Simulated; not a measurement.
C₃H₆Al (charge +1): single-point calculation

- system: C₃H₆Al, charge +1
- method: RKS wB97M-V/def2-TZVPP

The geometry is a minimum found at another level. The geometry comes from this level: PBE0-D4/def2-TZVP.

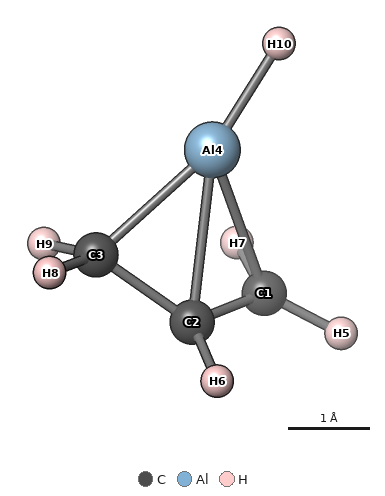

Fig. 1: The structure as given in the input (ball-and-stick view, seen at a tilt; atoms are numbered from 1 in the order of the input). Sticks mark near contacts. Bond lengths as drawn: Al–C 1.95 to 2.17 Å, Al–H 1.55 Å, C–C 1.37 to 1.47 Å and C–H 1.08 to 1.11 Å.

**Input file**
```yaml
crystal:
  periodic: [false, false, false]
  atoms:
    - {symbol: C, position_ang: [-0.551621, 1.097301, -0.291942]}
    - {symbol: C, position_ang: [-0.734098, -0.023963, 0.472635]}
    - {symbol: C, position_ang: [0.426924, -0.828068, 0.892060]}
    - {symbol: Al, position_ang: [0.773997, -0.475568, -0.989080]}
    - {symbol: H, position_ang: [-1.365088, 1.656059, -0.734709]}
    - {symbol: H, position_ang: [-1.732015, -0.455679, 0.535909]}
    - {symbol: H, position_ang: [0.417250, 1.629243, -0.257209]}
    - {symbol: H, position_ang: [0.222263, -1.794859, 1.336200]}
    - {symbol: H, position_ang: [1.178507, -0.269048, 1.459881]}
    - {symbol: H, position_ang: [1.363891, -0.535408, -2.423745]}
basis:
  gaussian: {orbitals: def2-TZVPP}
total_charge: 1
hamiltonian: {xc: {name: wB97M-V}}
```

Run on 2 threads of Intel Xeon @ 2.50GHz, 180 GiB of memory available, shared host.

Command:
```bash
dft run in.yaml --threads 2 --pin off --events-out ev --progress --plain --max-ram 4352MiB
```

**Log**
```
Functional definition: wB97M-V
  name "wB97M-V"
  cite "Mardirossian & Head-Gordon, J. Chem. Phys. 144, 214110 (2016) doi:10.1063/1.4952647"
  cite "Becke, J. Chem. Phys. 107, 8554 (1997) doi:10.1063/1.475007"
  cite "Vydrov & Van Voorhis, J. Chem. Phys. 133, 244103 (2010) doi:10.1063/1.3521275"
  # Of w^i u^j: cxij and so on, Table III.
  parameter omega = 0.3/bohr
  parameter cx = 0.15
  parameter cx01 = 1.007
  parameter cx10 = 0.259
  parameter css00 = 0.443
  parameter css04 = -1.437
  parameter css10 = -4.535
  parameter css20 = -3.390
  parameter css43 = 4.278
  parameter cos00 = 1.000
  parameter cos10 = 1.358
  parameter cos20 = 2.924
  parameter cos21 = -8.812
  parameter cos60 = -1.390
  parameter cos61 = 9.142
  parameter b = 6.0
  parameter c = 0.01
  gx(w, u) = 1 - cx + cx01*u + cx10*w
  gss(w, u) = css00 + css04*u^4 + css10*w + css20*w^2 + css43*w^4*u^3
  gos(w, u) = cos00 + cos10*w + (cos20 + cos21*u)*w^2 + (cos60 + cos61*u)*w^6
  exchange = spin_sum(e_x_unif_sr(omega)*gx(b97_w, b97_u_x)) + cx*exact_x_sr(omega) + exact_x_lr(omega)
  correlation = spin_sum(e_c_pw_mod_same_spin*gss(b97_w, b97_u_same))
      + integral(e_c_pw_mod_opposite_spin*gos(b97_w_opposite, b97_u_opposite)) + vv10(b, c)
1166 factors; their error is unknown
306 factors; integrals over basis functions are off by at most 1.3e-5 eV
mean field evaluation 1: about -9785.5310 eV, gradient 6.8e1 eV
mean field evaluation 2: about -9788.4761 eV, gradient 5.7e1 eV
mean field evaluation 4: about -9796.7234 eV, gradient 3.3e0 eV
mean field evaluation 8: about -9796.7554 eV, gradient 4.8e-2 eV
mean field evaluation 16: about -9796.7451 eV, gradient 5.6e-5 eV
mean field -9796.74507939 eV, -360.0237411954 hartree, gradient 5.6e-5 eV, S^2 0.000000; 0 other end points of the search recorded, 0 dependent functions left out
reference -9796.74513034 eV, -360.0237430677 hartree; 18, 18 occupied and 201, 201 virtual orbitals, 1166 factors
Total energy: -9796.74513034 eV, -360.0237430677 hartree
```

**Results in brief**

- outcome: converged
- total energy: −9796.7451 eV
- SCF solution under orbital rotations: stable
- wall time: 16 s (CPU time 30 s)
- peak memory: 0.51 GiB
